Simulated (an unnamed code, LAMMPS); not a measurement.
**Gaps and forces of liquid Na2CO3 at 1140 K (192 atoms) up the ladder of functionals**

Wanted: a ladder of functionals for liquid Na2CO3 at 1140 K (192 atoms) at one geometry.

Program: the unnamed code. Level of theory: Kohn-Sham DFT, PBE, PAW (set soft_2), plane waves. Results are calculated unless marked as measured.

## (1) The structure

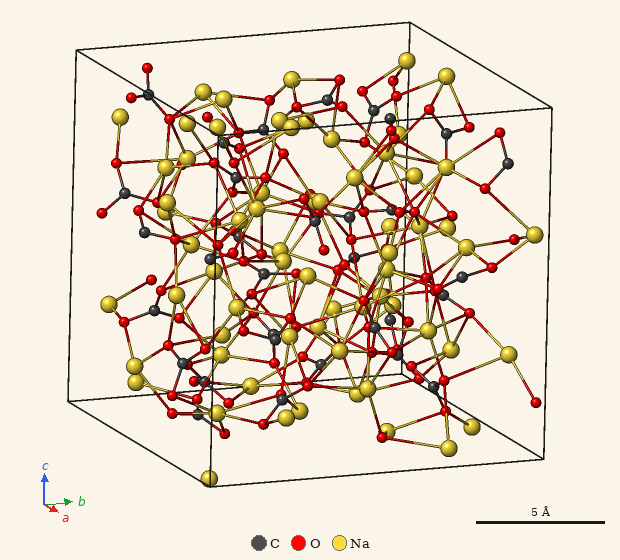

The cell as given, slightly off an axis (carbon dark grey, oxygen red, sodium yellow). Bonds to atoms that aren't drawn are left out. Some periodic images of atoms are drawn too.

The cell holds 192 atoms: 32 C, 96 O and 64 Na. Its edges and angles: a = 14.193 Å, b = 14.193 Å, c = 14.193 Å, α = 90.0°, β = 90.0°, γ = 90.0°. 64 Na+, 32 CO3 2- placed at random, at 1.97 g/cm³; overlaps pushed apart, then 10 ps at 1540 K with harmonic planar carbonate ions with charges +1 on C and -1 on O; Joung-Cheatham ions (J. Phys. Chem. B 112, 9020 (2008)); charges of ions scaled by 0.8. Snapshot after 20 ps at 1140 K and fixed volume. The starting density is a measured one.

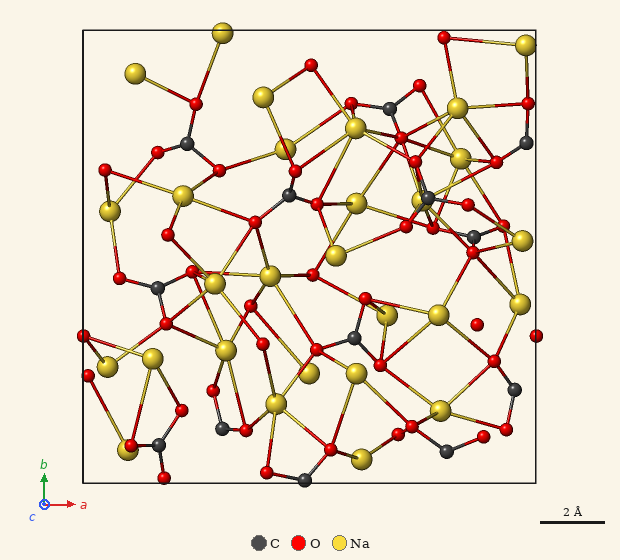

A slice 6 Å thick through the middle of the cell. Bonds to atoms that aren't drawn are left out.

What the set-up can't give: The network of bonds at the start is that of the classical potential that made the cell, and needn't be the one that DFT or experiment would give. Sampling is at Γ alone, for a cell whose shortest periodic width is 14 Å.

## (2) The classical run that made the cell

A classical potential makes the cell.

This step: classical MD, harmonic planar carbonate ions with charges +1 on C and -1 on O; Joung-Cheatham ions (J. Phys. Chem. B 112, 9020 (2008)); charges of ions scaled by 0.8 (LAMMPS 22 Jul 2025 - Update 4).

in.lmp

```
# liquid Na2CO3
units real
atom_style full
boundary p p p
bond_style harmonic
angle_style harmonic
dihedral_style opls
improper_style harmonic
special_bonds lj 0 0 0.5 coul 0 0 0.75
read_data data.lmp
neigh_modify delay 0 every 1 check yes one 4000
comm_modify cutoff 12.0
timestep 0.5
thermo_style custom step time temp pe press density
thermo_modify norm yes
# push overlapping molecules apart
pair_style soft 2.6
pair_coeff * * 0.0
variable a equal ramp(1,60)
fix ad all adapt 1 pair soft a * * v_a
velocity all create 1540 99973 mom yes dist gaussian
fix lim all nve/limit 0.03
fix lan all langevin 1540 1540 50 99974 zero yes
thermo 1000
run 3000 post no
unfix ad
pair_style lj/cut/coul/long 9.0
pair_modify mix arithmetic tail yes
pair_coeff 1 1 0.0860 3.4000   # C
pair_coeff 2 2 0.1553 3.1660   # O
pair_coeff 3 3 0.3526 2.1595   # Na
kspace_style pppm 1.0e-4
thermo 100
minimize 1e-5 1e-3 300 3000
# [... 15 lines left out ...]
compute msd all msd com yes
thermo 5000
fix md all nvt temp 1140 1140 100
run 20000 post no
print "== T1140: mean square displacement over the hold $(c_msd[4]:%.2f) A^2"
unfix md
uncompute msd
write_dump all custom T1140.dump id type xs ys zs modify sort id
```

Command:

```
> lmp -in in.lmp -log none -nocite
```

Numbers of over 12 decimals in the logs are rounded to 6 here.

The program printed:

```text
LAMMPS (22 Jul 2025 - Update 4)
Reading data file ...
  orthogonal box = (0 0 0) to (14.19262 14.19262 14.19262)
  192 atoms
  orthogonal box = (0 0 0) to (14.19262 14.19262 14.19262)
  96 bonds
  96 angles
  32 impropers
   Step          Time           Temp          PotEng         Press         Density
         0   0              1540           0.071204805    15339.031      1.9700007
      1000   500            1488.6571      3.3448737      37988.04       1.9700007
      2000   1000           1528.5131      3.4493108      43829.816      1.9700007
      3000   1500           1713.2187      3.267377       56909.139      1.9700007
PPPM initialization ...
  G vector (1/distance) = 0.31189627
  grid = 10 10 10
  estimated relative force accuracy = 5.916562e-05
   Step          Time           Temp          PotEng         Press         Density
      3000   1500           1713.2187     -26.79955       59765.47       1.9700007
      3100   1550           1713.2187     -55.757452     -1572.3895      1.9700007
      3186   1593           1713.2187     -56.1826       -2530.4561      1.9700007
Minimization stats:
  Stopping criterion = energy tolerance
  Energy initial, next-to-last, final =
     -26.7995501845531  -56.1821463735805  -56.1825997081505
  Force two-norm initial, final = 1681.5339 12.360281
  Iterations, force evaluations = 186 331
   Step          Time           Temp          PotEng         Press         Density
         0   0              1540          -56.1826       -4107.3683      1.9700007
      1000   500            1508.9507     -51.536437      12496.892      1.9700007
      2000   1000           1494.214      -51.463259      12899.324      1.9700007
   Step          Time           Temp          PotEng         Press         Density
      2000   1000           1494.214      -51.463259      12899.324      1.9700007
      2500   1500           1489.7605     -51.42444       6936.5161      1.9700007
[... 4 lines left out ...]
   Step          Time           Temp          PotEng         Press         Density
[... 4 lines left out ...]
   Step          Time           Temp          PotEng         Press         Density
[... 2 lines left out ...]
     25000   24000          1166.3434     -52.601724      9727.4423      1.9700007
     30000   29000          1103.2694     -52.546806      12229.744      1.9700007
     35000   34000          968.81534     -52.437641      12830.824      1.9700007
     37000   36000          1032.7726     -52.971257     -7337.7486      1.9700007
== T1140: mean square displacement over the hold 26.65 A^2
```

The input also reads data.lmp (atoms, bonds and types; not printed here).

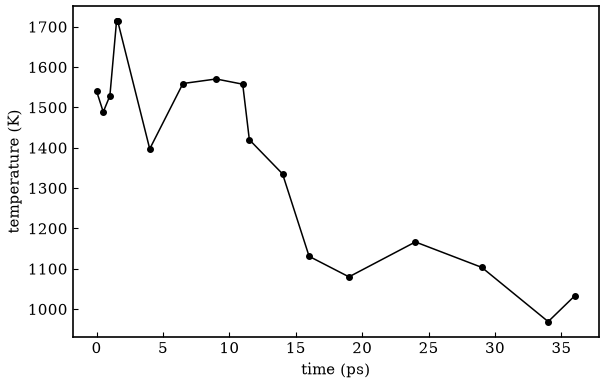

Temperature, plotted against time.

## (3) Plane-wave single point

The first run fixes the reference, at a cutoff of 420 eV.

input.yaml

```yaml
crystal:
  lattice:
    - [14.19262, 0.0, 0.0]
    - [0.0, 14.19262, 0.0]
    - [0.0, 0.0, 14.19262]
  atoms:
    - { symbol: C, position: [0.48969, 0.00632, 0.59955] }
    - { symbol: O, position: [0.4058, 0.02326, 0.64036] }
    - { symbol: O, position: [0.547, 0.07391, 0.5884] }
    - { symbol: O, position: [0.50378, 0.9229, 0.57756] }
    - { symbol: C, position: [0.95316, 0.20614, 0.39094] }
    - { symbol: O, position: [0.01138, 0.23718, 0.33031] }
    - { symbol: O, position: [0.90801, 0.26923, 0.4362] }
    - { symbol: O, position: [0.93473, 0.11836, 0.41849] }
    - { symbol: C, position: [0.168, 0.49518, 0.77507] }
    - { symbol: O, position: [0.20535, 0.4051, 0.78264] }
    - { symbol: O, position: [0.18758, 0.54821, 0.70743] }
    - { symbol: O, position: [0.13109, 0.52749, 0.84723] }
    - { symbol: C, position: [0.80236, 0.60043, 0.95224] }
    - { symbol: O, position: [0.77333, 0.61108, 0.03755] }
    - { symbol: O, position: [0.88399, 0.5692, 0.94086] }
    - { symbol: O, position: [0.75179, 0.63614, 0.88106] }
    - { symbol: C, position: [0.95087, 0.31779, 0.71933] }
    - { symbol: O, position: [0.87035, 0.3498, 0.70759] }
    - { symbol: O, position: [0.00113, 0.3251, 0.64858] }
    - { symbol: O, position: [0.97744, 0.27182, 0.79292] }
    - { symbol: C, position: [0.75609, 0.76978, 0.16544] }
    - { symbol: O, position: [0.68467, 0.7325, 0.20912] }
    - { symbol: O, position: [0.83956, 0.76464, 0.20322] }
    - { symbol: O, position: [0.74121, 0.81377, 0.08873] }
    - { symbol: C, position: [0.16745, 0.08385, 0.62644] }
    - { symbol: O, position: [0.10618, 0.08282, 0.69742] }
    - { symbol: O, position: [0.17913, 0.01133, 0.57854] }
    - { symbol: O, position: [0.21817, 0.16063, 0.60656] }
    - { symbol: C, position: [0.47043, 0.55439, 0.92843] }
    - { symbol: O, position: [0.40895, 0.6163, 0.9659] }
    - { symbol: O, position: [0.44251, 0.47494, 0.90809] }
    - { symbol: O, position: [0.56706, 0.55763, 0.93311] }
    [... 154 atom lines left out ...]
    - { symbol: Na, position: [0.56647, 0.3704, 0.9078] }
    - { symbol: Na, position: [0.29139, 0.44028, 0.62942] }
    - { symbol: Na, position: [0.78947, 0.15951, 0.44639] }
    - { symbol: Na, position: [0.22806, 0.10428, 0.1016] }
    - { symbol: Na, position: [0.96534, 0.3948, 0.34729] }
    - { symbol: Na, position: [0.39809, 0.85193, 0.67136] }
kpoints:
  mp_grid: { grid: [1, 1, 1] }
hamiltonian:
  xc: pbe
scf:
  occupations: { method: gaussian, width: 0.025 }
output:
  forces: true
  stress: true
  populations: true
  dos:
    method: { smearing: { sigma: 0.08 } }
    de: 0.1
    projected: { site_lists: { C: [C], Na: [Na], O: [O] } }
  eigenvalues: true
  write_density: true
  write_potential: true
  volumetric_format: npy
```

Command:

```
> dft run input.yaml --threads 5 --pin off --max-ram 81920MiB --backend cuda --events-out ev --progress --plain --runs-dir out
```

The program printed:

```text
Engine: dft, x86_64-unknown-linux-gnu
Pseudopotentials: kind: paw
Pseudopotential: C, paw, valence charge 4, recommended cutoff 420 eV (normal), C.paw
Pseudopotential: O, paw, valence charge 6, recommended cutoff 420 eV (normal), O.paw
Pseudopotential: Na, paw, valence charge 9, recommended cutoff 420 eV (normal), Na.paw
[... 5 lines on functional and potentials left out ...]
device memory: the entry about to start is reckoned to put 7.8 GiB on a device that reports 21.2 GiB free
GPU FFT provider: cuFFT
GPU libraries: cuBLAS 13.8.2, cuFFT 12.4.0, cuSOLVER 12.3.4
Crystal: 192 atoms, lattice volume = 2858.826 Å³
Basis set: ecut = 420 eV, 55803 PW (Γ), exchange–correlation on 192×192×192 points (8 copies of the dense FFT grid, shifted against one another)
Bands: 832, of which v1, the nominal top of the filled ones, is band 640 counted from 1 (639 counted from 0)
Symmetry: 1 space group operations
Space group: P1 (ITA 1), of the structure as read, at distance tolerance 1.4e-4 Å
k-points: 1
[... 7 lines on functional and potentials left out ...]
Initial density: superposition of atomic densities (neutral atoms: chi_scale 0, normalization atom), corrected by the library's trained network
Initial wavefunctions: pseudopotential atomic-orbital guess
GPU buffer pool allocated for 884736 grid points (all kernels)
GPU transforms: local potential and band sums: pruned to the plane-wave sphere, on 96×96×96
Functional: x = pbe(κ = 0.804, μ = 0.219515), c = pbe(β = 0.066725)
SCF iter   1: F=—  HF=-157687.855831 eV  |F-HF|=—  |Δ(HF+E_count)|=         —  Δρ=2.60e-3  dr2=3.81e-1  ethr=1.77e-3  ⟨swp⟩=6.0  Hψ=3386  notcnv=0  defer=20
preconditioner: auto → Resta (q_TF=auto, 2.386 Å⁻¹)  ε∞=2.4  [insulator: Δε(μ)=1.990 eV  Ē_g=20.020 eV  σ=0.025 eV  W_gap=1.00  n_scr=690 (ndim 8)  ℏωp=23.6 eV  f_vac=0.260  D(μ)=0.00/eV (n_scr^D=0)  ε∞_Penn≈2.4]
SCF iter   2: F=—  HF=-157687.801791 eV  |F-HF|=—  |Δ(HF+E_count)|=   5.40e-2  Δρ=1.44e-3  dr2=9.18e-2  ethr=2.98e-5  ⟨swp⟩=2.0  Hψ=1472  notcnv=0  defer=187
SCF iter   3: F=—  HF=-157687.818918 eV  |F-HF|=—  |Δ(HF+E_count)|=   1.71e-2  Δρ=8.24e-4  dr2=3.24e-2  ethr=7.17e-6  ⟨swp⟩=3.0  Hψ=1155  notcnv=0  defer=187
SCF iter   4: F=—  HF=-157687.816749 eV  |F-HF|=—  |Δ(HF+E_count)|=   2.17e-3  Δρ=3.17e-4  dr2=4.11e-3  ethr=2.53e-6  ⟨swp⟩=2.0  Hψ=1002  notcnv=0  defer=187
SCF iter   5: F=—  HF=-157687.817798 eV  |F-HF|=—  |Δ(HF+E_count)|=   1.05e-3  Δρ=1.60e-4  dr2=6.93e-4  ethr=3.21e-7  ⟨swp⟩=3.0  Hψ=1198  notcnv=0  defer=187
SCF iter   6: F=—  HF=-157687.818192 eV  |F-HF|=—  |Δ(HF+E_count)|=   3.94e-4  Δρ=6.33e-5  dr2=1.10e-4  ethr=5.42e-8  ⟨swp⟩=3.0  Hψ=1153  notcnv=0  defer=187
SCF iter   7: F=—  HF=-157687.826460 eV  |F-HF|=—  |Δ(HF+E_count)|=   8.27e-3  Δρ=2.62e-5  dr2=1.90e-5  ethr=8.62e-9  ⟨swp⟩=3.0  Hψ=1316  notcnv=0  defer=187
SCF iter   8: F=—  HF=-157687.826931 eV  |F-HF|=—  |Δ(HF+E_count)|=   4.70e-4  Δρ=1.10e-5  dr2=3.40e-6  ethr=1.48e-9  ⟨swp⟩=3.0  Hψ=1415  notcnv=0  defer=187
SCF iter   9: F=—  HF=-157687.826934 eV  |F-HF|=—  |Δ(HF+E_count)|=   3.84e-6  Δρ=3.87e-6  dr2=4.62e-7  ethr=2.66e-10  ⟨swp⟩=3.0  Hψ=1222  notcnv=0  defer=187
SCF iter  10: F=—  HF=-157687.826935 eV  |F-HF|=—  |Δ(HF+E_count)|=   6.28e-7  Δρ=2.35e-6  dr2=1.47e-7  ethr=7.81e-12  ⟨swp⟩=17.0  Hψ=6938  notcnv=0
SCF iter  11: F=-157687.826935 eV  HF=-157687.826935 eV  |F-HF|=1.08e-8  |Δ(HF+E_count)|=   3.70e-8  Δρ=7.36e-7  dr2=1.50e-8  ethr=7.81e-12  ⟨swp⟩=12.0  Hψ=6635  notcnv=0
SCF 1 converged in 11 iterations: F = -157687.826935 eV  dr2 = 1.50e-8
  greatest PAW one-centre occupation: 0.999 electrons in one spin orbital (limit 2), on the Na atom at site 159 (counted from 0), in its partial waves of l = 0
WARN: The input density's exchange-correlation potential varies sharply where the density is thin. Do not read a vacuum level from v_tot or v_xc, or from such a field of the output density. On a cell that repeats whose density bears no net charge and no dipole along the vacuum's axis use v_es (v_loc + v_h of the components); [...]
SCF converged after 11 iterations
Free energy (F): -157687.826935 eV
Harris-Foulkes:  -157687.826935 eV  (|F-HF|=1.08e-8)
Internal energy: -157687.826935 eV  (E = F + TS)
E sigma→0 (E₀):  -157687.826935 eV
Fermi energy:    3.898702 eV
--- Per-component energies (eV) ---
  E_band       = -18162.897686
  E_kinetic    = 27601.267483
  E_local      = -144025.633171  (includes V_loc(G=0)·N_el)
  E_nonlocal   = 12878.077092
  E_hartree    = 52890.290276
  E_xc         = -11130.204755
  E_vxc        = -14162.036678  (∫ρ·V_xc dr)
  E_paw        = -35231.591170  (= ΣΔE_a)
  E_vpaw       = -6235.387969  (= ΣTr[D̂ρ^β])
  E_aug_tail   = 0.236941  (compensation charges beyond the density's cutoff)
  E_ewald      = -60670.269631
  E_smearing   = -0.000000  (= −TS)
  E_closure    = 0.000000  (closes the sum)
  Σ components = -157687.826935   (vs F -157687.826935, Δ=0.00e0)
--- Forces (eV/Å), atoms counted from 1 ---
  atom   1  C     -3.34338370     0.11621911     1.55009173
  atom   2  O      0.10608796     0.39629015    -0.79463006
  atom   3  O      0.67365036     1.22880148    -0.40675543
  atom   4  O      1.40535286    -1.95740709    -1.36094065
  atom   5  C     -1.39529766    -1.58767397     1.62687847
  atom   6  O      1.71667219    -1.41944194    -1.66379102
  atom   7  O     -1.53479284     1.92244625     1.17161824
  atom   8  O      1.95734782     0.48770449    -2.09671638
  atom   9  C      2.32222382    -2.61206623     1.39176066
  atom  10  O     -0.24030044     1.59567824    -1.15854540
  atom  11  O      0.19900609     0.68438217    -2.99031841
  atom  12  O     -2.57687060     0.98566069     1.65677723
  atom  13  C     -1.05005955     2.05034307     0.56487070
  atom  14  O     -1.24282303    -0.19095112     0.67349052
[...]
atom 191  Na     0.07099442    -0.10596685     0.09051856
  atom 192  Na     0.15524229    -0.43041815     0.39210184
  max |Σ_I F_I| component: 1.22e-4 eV/Å
--- Stress (GPa, compression-positive) ---
        3.335515      -0.068668      -0.060916
       -0.068668       2.669437       0.443526
       -0.060916       0.443526       3.378947
  P = ⅓ Tr σ = 3.1280 GPa (31.280 kbar)
--- Band table (eV) ---
  k-point 0: bands = ["-50.2188", "-49.9299", "-49.6935", "-49.4991", [... 816 levels ...], "12.5247", "12.5801", "12.5992", "12.6213", "12.6369", "12.6870", "12.7134", "12.7296", "12.7499", "12.7776", "12.8095", "12.8431"]
--- Löwdin populations: 192 sites ---
  site symbol       q [e]
     0      C      3.3769
     1      O      6.7211
     2      O      6.6437
[...]
191     Na      8.2092
  spilling = 0.006686 (of n_electrons = 1280.000000)
```

Run time: 4.4 s. Hardware: 1 × NVIDIA H100 80GB HBM3 with 5 threads of AMD EPYC 7R13 (Zen 3), shared host; peak memory 1.4 GiB; 7.8 s of CPU time.

That memory is the host's; the program planned up to 7.8 GiB on the GPU.

The program notes that the exchange-correlation potential is rough where the density is thin.

The run gave:

- free energy: -157687.8269 eV
- free energy per atom: -821.2908 eV/atom
- SCF cycles: 11
- pressure: 3.128 GPa
- r.m.s. force component: 2.089 eV/Å
- longest force: 15.28 eV/Å
- Fermi energy: 3.899 eV
- gap (highest filled to lowest empty level): 1.595 eV
- spilling of the projection: 0.006686

The r.m.s. force component of 2.1 eV/Å and the pressure of 3.1 GPa set the scale for the differences below.

(Part 1 of 4 ends here.)

[Logs are printed without paths, hosts, clocks, repeated set-up lines and the standing remarks that a program may print on its own settings, such as how far it seeks lower states.]

[Hosts, paths, dates, database ids (printed as entryN), source tags and the programs' standing remarks are cut or masked in the printed files.]
